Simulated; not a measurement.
# Sb_Li (site 1) in Li5SbO5 (C2/m), charge +4, part 2 of 2

Aim: the structure, spin and electronic states of Sb_Li (site 1) in Li5SbO5 (C2/m) with charge +4. The model is a cell of 88 host atoms with 1 Li taken out and 1 Sb put in.

Plane-wave PAW DFT, PBEsol; relaxation and single points of a defect supercell at fixed charge in a uniform background.

So far: The starting structure; Geometry, PBEsol.

### Step 2. Geometry, PBEsol (continued)

Level of this step: plane-wave PAW DFT, PBEsol; relaxation of all atoms of a defect supercell at fixed charge in a uniform background.

Step by step:

| step | energy less that of the first step (eV) | largest force component (eV/Å) |
| --- | --- | --- |
| 1 | 0.0000 | 8.1488 |
| 2 | -3.7208 | 0.9396 |
| 3 | -4.4456 | 1.5174 |
| 4 | -4.6483 | 0.6664 |
| 5 | -4.7144 | 0.2178 |
| 6 | -4.7277 | 0.1450 |
| 7 | -4.7073 | 0.1525 |
| 8 | -4.7245 | 0.1340 |
| 9 | -4.7307 | 0.0195 |

Relaxation steps 7, 8 were tried and not accepted.

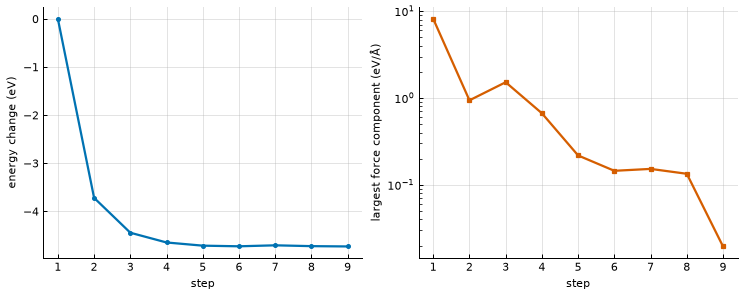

Energy and largest force along the relaxation.

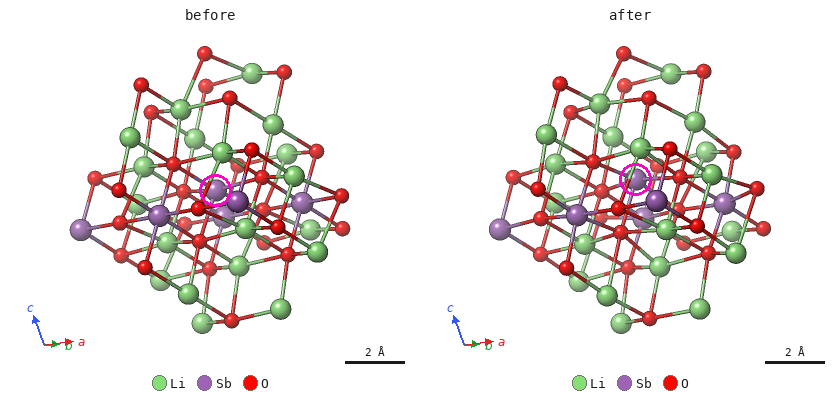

Before and after: the atoms that start within 5 Å of the centre. Sb81, which moves most, is ringed if it is among them.

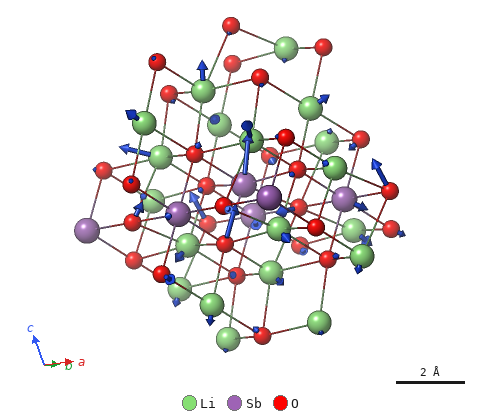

Displacements in the relaxation from the typed sites near the centre, exaggerated, the mean shift taken out; the longest in the cell stands for 0.36 Å.

The atoms that moved most (Å, from the sites as typed, ahead of the random displacement, the mean shift of all atoms taken out):

| atom | dx | dy | dz | length |
| --- | --- | --- | --- | --- |
| Sb81 | 0.097 | 0.001 | 0.342 | 0.355 |
| O73 | 0.157 | 0.013 | 0.273 | 0.315 |
| Li38 | -0.193 | 0.164 | 0.095 | 0.270 |
| O19 | -0.125 | 0.000 | 0.224 | 0.257 |
| Li60 | -0.165 | -0.147 | 0.114 | 0.249 |
| O85 | -0.203 | 0.001 | -0.028 | 0.205 |
| Li78 | 0.015 | -0.003 | 0.174 | 0.175 |
| Li3 | 0.124 | 0.003 | -0.114 | 0.169 |

The largest force component ends at 0.0195 eV/Å, within the tolerance of 0.02 eV/Å. The energy fell by 4.73 eV, counted from the randomly displaced start.

Neighbours of Sb81 at the end:

| atom | distance (Å) |
| --- | --- |
| O73 | 2.033 |
| O66 | 2.033 |
| O44 | 2.034 |
| O87 | 2.036 |
| O85 | 2.119 |
| Li60 | 2.838 |
| Li38 | 2.858 |
| Li57 | 2.911 |
| Li35 | 2.912 |
| Li78 | 2.960 |
| Li25 | 2.970 |

### Step 3. Single point

Defect states can disperse in a cell of this size, so the energy is taken again at a 2×2×2 shifted mesh, on the relaxed structure. This run also reports how far each state near the gap is spread, and the spin density at the nuclei.

The sampling is now a 2×2×2 shifted mesh.

Contents of qp4_M2.point/input.yaml:

```yaml
crystal:
  checkpoint: "../qp4_M2.relax.run"
  host: checkpoint
total_charge: 4
basis:
  ecutwfc: 420
  xc_grid: 2
hamiltonian:
  xc: pbesol
kpoints:
  mp_grid: { grid: [2, 2, 2], shift: [0.5, 0.5, 0.5] }
magnetization:
  spin_polarized: true
  initial_magnetization: 2
  spin_locking: { lock_magnetization: hard }
scf:
  occupations: { method: fermi_dirac, width: 0.01 }
  max_iter: 80
output:
  forces: true
  eigenvalues: true
  charged_corrections:
    epsilon: [3.28, 3.42, 3.24]
    static_epsilon: [[14.06, 0.0, 0.71], [0.0, 11.71, 0.0], [0.71, 0.0, 10.3]]
    defect_position: [0.655726, 0.655726, 0.569986]
  eigenstates: { localisation: true }
  populations: true
  efg: {}
checkpoint:
  read: "../qp4_M2.relax.run"
  write: "../qp4_M2.point.run"
  compress: false
  write_wavefunctions: false
  write_every: 100000
```

Started as:

```bash
dft run input.yaml --threads 4 --pin off --max-ram 7536MiB --backend cpu --events-out ev --progress --plain --runs-dir out
```

Numbers of over 12 decimals in the logs are rounded to 6 here.

The log of the run:

```text
[...]
crystal.checkpoint: the structure is that of <dir>, a `relax` run, at its step 9: its result, under pbesol at a charge of 4 e; 88 atoms read, 0 with a starting moment; crystal.structure_sha256 for this input is
Sb: output.efg is read without spin–orbit coupling, which moves field gradients at and beside such atoms by some per cent and up to a factor of two; PAW files take it under magnetization.noncollinear and magnetization.spin_orbit
[...]
Crystal: 88 atoms, lattice volume = 855.080 Å³
Basis set: ecut = 420 eV, 16739 PW (Γ), exchange–correlation on 144×144×160 points (8 copies of the dense FFT grid, shifted against one another)
Bands: 333, of which v1, the nominal top of the filled ones, is band 244 counted from 1 (243 counted from 0)
Symmetry: 1 space group operations
[...]
k-points: 4 of 8 (time reversal used)
[...]
Stability of the state it starts from, as read at its close in the collinear treatment: not read negative (Ritz values of 1 − χ₀K, real part plus size of imaginary part, from 0.96 to 1.0, by its mixing steps under no symmetry); [...]
Starting moments: Σ|m| = 2 μB on 88 of 88 sites; this step starts from the density that it was given
[...]
iter 1 solved again at ethr=8.80e-6 eV; its pass at ethr=3.10e-3 eV (dr2=4.29e-2 eV) is discarded
[...]
SCF iter  12: F=-88112.680970 eV  HF=-88112.680970 eV  |F-HF|=1.06e-9  |Δ(HF+E_count)|=   6.77e-9  Δρ=5.00e-7 (↑3.73e-7 ↓5.00e-7)  dr2=5.10e-9  dr2_m=4.29e-10  M=2.000 μB ∫|m|=2.179 μB  ethr=2.05e-11  ⟨swp⟩=2.0  Hψ=6089  notcnv=0
SCF 1 converged in 12 iterations: F = -88112.680970 eV  dr2 = 5.10e-9
[...]
SCF converged after 12 iterations
[...]
Magnetization: 2.0000 μB (245.0000 up, 243.0000 down)
Absolute magnetization: 2.1832 μB (∫|ρ↑−ρ↓|, with the PAW one-centre terms)
[...]
Per-site moments (μB) at R_I (Å): [(-0.000141282, 0.779919), (4.1423251077974587e-5, 0.801728), (0.000244418, 0.836447), [... 85 left out ...]
Free energy (F): -88112.680970 eV
[...]
Internal energy: -88112.677682 eV  (E = F + TS)
E sigma→0 (E₀):  -88112.679326 eV
Entropy (-TS):   -0.003288 eV (-0.037 meV/atom)
Fermi energy:    5.573594 (↑ 7.157645, ↓ 5.379073) eV
[...]
--- Forces (eV/Å), atoms counted from 1 ---
  atom   1  Li    -0.00705912    -0.00596940     0.00212918
  atom   2  Li    -0.00118930     0.00146121    -0.01399190
  [... 22 atoms left out ...]
  atom  25  Li    -0.01407375     0.00259557     0.00573117
  [... 18 atoms left out ...]
  atom  44  O     -0.02322077     0.01982409    -0.01898008
  [... 2 atoms left out ...]
  atom  47  Li    -0.01684854    -0.00256226     0.00521419
  [... 12 atoms left out ...]
  atom  60  Li    -0.01648977    -0.00743791    -0.02299568
  [... 5 atoms left out ...]
  atom  66  O     -0.02101842    -0.02731993    -0.01660557
  atom  67  Li     0.00504195     0.00318878     0.00109059
  [... 5 atoms left out ...]
  atom  73  O     -0.03593356    -0.00115780     0.03928110
  [... 7 atoms left out ...]
  atom  81  Sb     0.06793216     0.01159931    -0.03842624
  [... 3 atoms left out ...]
  atom  85  O      0.00396624    -0.01075527    -0.01759151
  [... 1 atom left out ...]
  atom  87  O      0.01019784    -0.00368056    -0.03174735
  [... 1 atom left out ...]
  max |Σ_I F_I| component: 2.23e-5 eV/Å
--- PAW observables at the nuclei: V_zz in 10²¹ V/m², potentials from the cell's mean, atoms counted from 1 ---
  [... 48 lines on atoms farther from the defect left out ...]
  atom  25  Li V_zz =    +0.230797   η = 0.3971   by run symmetry: allowed
            electrostatic potential = -169.680939 V   contact ρ = 93.023058 e/Å³   contact ρ_s (e/Å³): all electrons +0.000237, valence +0.000275
  [... 36 lines on atoms farther from the defect left out ...]
  atom  44  O  V_zz =    -7.221226   η = 0.8340   by run symmetry: allowed
[...]
atom  47  Li V_zz =    +0.232414   η = 0.2204   by run symmetry: allowed
[...]
atom  60  Li V_zz =    +0.259336   η = 0.5977   by run symmetry: allowed
[...]
atom  66  O  V_zz =    -7.092115   η = 0.8323   by run symmetry: allowed
[...]
atom  67  Li V_zz =    +0.199236   η = 0.1518   by run symmetry: allowed
[...]
atom  73  O  V_zz =    -7.583290   η = 0.8174   by run symmetry: allowed
[...]
atom  81  Sb V_zz =    -8.420856   η = 0.9142   by run symmetry: allowed
[...]
atom  85  O  V_zz =    -8.879476   η = 0.3946   by run symmetry: allowed
[...]
atom  87  O  V_zz =    +7.455668   η = 0.9693   by run symmetry: allowed
[...]
--- Charged-cell corrections in eV (Makov–Payne, q = +4.000 e, ε = [3.280, 3.420, 3.240] of the electrons, [[14.060, 0.000, 0.710], [0.000, 11.710, 0.000], [0.710, 0.000, 10.300]] with the ions) ---
[...]
F Makov-Payne    = n/a  (the rows are of the electrons' constant alone; dft place-levels tells what screens the charge)
[...]
--- Band table (eV; the first three rows and the last of 8) ---
[...]
[... further k-points left out ...]
--- Löwdin populations: 88 sites ---
  site symbol       q [e]    m [muB]
     0     Li      2.2496    -0.0003
     1     Li      2.2367    -0.0008
  [... 22 atoms left out ...]
    24     Li      2.2556     0.0025
  [... 18 atoms left out ...]
    43      O      6.9012     0.1465
  [... 2 atoms left out ...]
    46     Li      2.2555     0.0025
  [... 12 atoms left out ...]
    59     Li      2.2506    -0.0000
  [... 5 atoms left out ...]
    65      O      6.9017     0.1432
    66     Li      2.2559     0.0035
  [... 5 atoms left out ...]
    72      O      6.9018    -0.0073
  [... 7 atoms left out ...]
    80     Sb     13.2870     0.3824
  [... 3 atoms left out ...]
    84      O      6.8431     0.0741
  [... 1 atom left out ...]
    86      O      6.8701     0.1028
  [... 1 atom left out ...]
  spilling = 0.008810 (of n_electrons = 488.000000)
```

Run time: 5.3 min. Hardware: 4 threads of Arm Neoverse V1, shared host; peak memory 5.6 GiB.

Under PBEsol at a 2×2×2 shifted mesh the largest force component on this structure is 0.07 eV/Å.

From eigenstates.tsv, first k-point; energies on the run's zero. The participation number counts the atoms that a state is spread over, of 88; bands count from 0.

| spin | band | energy (eV) | occupation | participation | largest share on | share |
| --- | --- | --- | --- | --- | --- | --- |
| down | 236 | 5.013 | 1.00 | 11.2 | O63 | 0.16 |
| down | 237 | 5.083 | 1.00 | 29.1 | O55 | 0.06 |
| down | 238 | 5.156 | 1.00 | 26.1 | O54 | 0.07 |
| down | 239 | 5.261 | 1.00 | 25.9 | O55 | 0.06 |
| down | 240 | 5.336 | 0.99 | 13.4 | O8 | 0.13 |
| down | 241 | 5.346 | 0.96 | 12.2 | O30 | 0.14 |
| down | 242 | 5.408 | 0.06 | 20.7 | O52 | 0.09 |
| down | 243 | 5.411 | 0.04 | 21.4 | O30 | 0.07 |
| down | 244 | 6.414 | 0.00 | 6.9 | Sb81 | 0.30 |
| down | 245 | 8.732 | 0.00 | 30.7 | Sb61 | 0.08 |
| down | 246 | 9.015 | 0.00 | 24.1 | Sb83 | 0.11 |
| up | 239 | 5.201 | 1.00 | 15.9 | O8 | 0.10 |
| up | 240 | 5.211 | 1.00 | 20.7 | O74 | 0.11 |
| up | 241 | 5.230 | 1.00 | 8.0 | O30 | 0.17 |
| up | 242 | 5.280 | 1.00 | 14.5 | O30 | 0.11 |
| up | 243 | 5.304 | 1.00 | 17.0 | O86 | 0.10 |
| up | 244 | 5.768 | 1.00 | 8.2 | Sb81 | 0.27 |
| up | 245 | 8.675 | 0.00 | 30.6 | Sb61 | 0.08 |
| up | 246 | 8.989 | 0.00 | 24.1 | Sb83 | 0.11 |
| up | 247 | 9.339 | 0.00 | 37.6 | Sb50 | 0.06 |
| up | 248 | 9.655 | 0.00 | 28.3 | Sb72 | 0.07 |
| up | 249 | 10.030 | 0.00 | 14.6 | Sb81 | 0.19 |

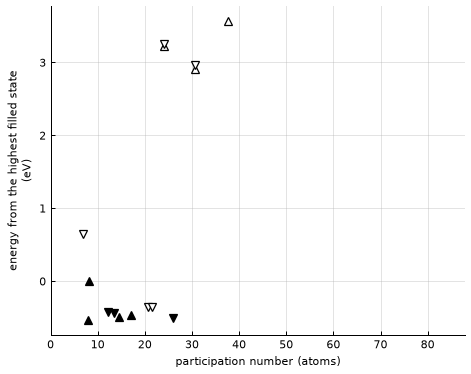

States next to the filling edge at the first k-point: energy against spread. Filled marks are occupied, open marks empty; triangles up and down are the spins.

Under PBEsol at the first k-point of a 2×2×2 shifted mesh, the highest filled state is spin up, spread over 8 of 88 atoms, and the lowest empty one, 0.36 eV below it, is spin down, spread over 21 of 88 atoms.

Valence electrons by atom (Löwdin), nearest atoms first, with the excess over far atoms of the same element, which can also hold differences between inequivalent host sites (the log counts sites from 0):

| atom | distance from the centre (Å) | electrons | excess |
| --- | --- | --- | --- |
| Sb81 | 0.36 | 13.287 | 0.444 |
| O73 | 1.68 | 6.902 | -0.112 |
| O66 | 2.04 | 6.902 | -0.112 |
| O85 | 2.05 | 6.843 | -0.171 |
| O44 | 2.05 | 6.901 | -0.113 |
| O87 | 2.09 | 6.870 | -0.144 |
| Li25 | 2.73 | 2.256 | 0.006 |
| Li47 | 2.74 | 2.256 | 0.006 |

The largest moments in the atoms' spheres: O44 0.14, O66 0.13, O87 0.10, Sb81 0.09, O30 0.09, O52 0.09 μB.

Contact couplings A = (2/3) μ0 ge μB gN μN ρs / (2S h), for each element's most abundant magnetic isotope:

| atom | isotope | distance from the centre (Å) | contact spin density (e/Å³) | A (MHz) |
| --- | --- | --- | --- | --- |
| Sb81 | 121Sb | 0.36 | 41.8 | 3334.2 |
| Sb6 | 121Sb | 6.90 | -0.358 | -28.5 |
| Sb50 | 121Sb | 5.12 | -0.314 | -25.0 |
| Sb28 | 121Sb | 5.12 | -0.304 | -24.3 |
| Sb72 | 121Sb | 6.31 | -0.278 | -22.1 |
| O44 | 17O | 2.05 | 0.378 | -17.0 |
| O66 | 17O | 2.04 | 0.368 | -16.5 |
| O87 | 17O | 2.09 | 0.367 | -16.5 |
| Sb61 | 121Sb | 3.13 | -0.116 | -9.2 |
| Sb39 | 121Sb | 3.12 | -0.112 | -9.0 |

### Step 4. Results

- charge: +4
- total moment: 2.00 μB, locked in the input
- energy over the lowest state of this charge, uncorrected: 0.68 eV
- energy gained in the first finished relaxation of this state as set up: 4.73 eV, from the randomly displaced start
- largest displacement from the ideal sites: 0.36 Å
- neighbours of Sb81: O 2.03, O 2.03, O 2.03, O 2.04, O 2.12, Li 2.84, Li 2.86 Å
- move of Sb81 off its site: 0.36 Å
- highest filled state at the first k-point: spin up, spread over 8 of 88 atoms
- lowest empty state at the first k-point: 0.36 eV below it, spin down, spread over 21 of 88 atoms
- largest moment in an atom's sphere: 0.14 μB on O44; 1 other comes within a tenth of that

**Reading.** At charge +4 the cell relaxes by 4.73 eV from its start (a figure that depends in part on that start) in its first finished relaxation; after the last one (PBEsol) atoms stand up to 0.36 Å from the ideal sites; at the first k-point the highest filled state is spread over 8 of 88 atoms and the lowest empty one lies 0.36 eV below it. Another run of this charge, with another spin or start, lies 0.68 eV lower under PBEsol at a 2×2×2 shifted mesh, so this is not the ground state. The energy fell by 4.731 eV from the randomly displaced start; against the sites as typed, Sb81 ends farthest off, by 0.36 Å, once the mean shift is taken out. Under PBEsol the spin or a carrier reads as spread out; as far as it is, those hyperfine couplings shrink as the cell grows and aren't those of a centre alone. Keep in mind: the images are only 8.1 Å apart; PBEsol makes the gap too small and tends to spread out bound carriers; spin–orbit coupling, which can matter with heavy atoms, is left out.

[Logs are printed without paths, hosts, clocks, repeated set-up lines and the standing remarks that a program may print on its own settings, such as how far it seeks lower states.]

[Hosts, paths, dates, database ids (printed as entryN), source tags and the programs' standing remarks are cut or masked in the printed files.]

[A defect's name tells the site on which it was built; relaxed atoms can leave that site.]

[For some hosts the program warned that the k-mesh of the response run may be too coarse for force constants and the static dielectric constant; such warnings are not shown here.]
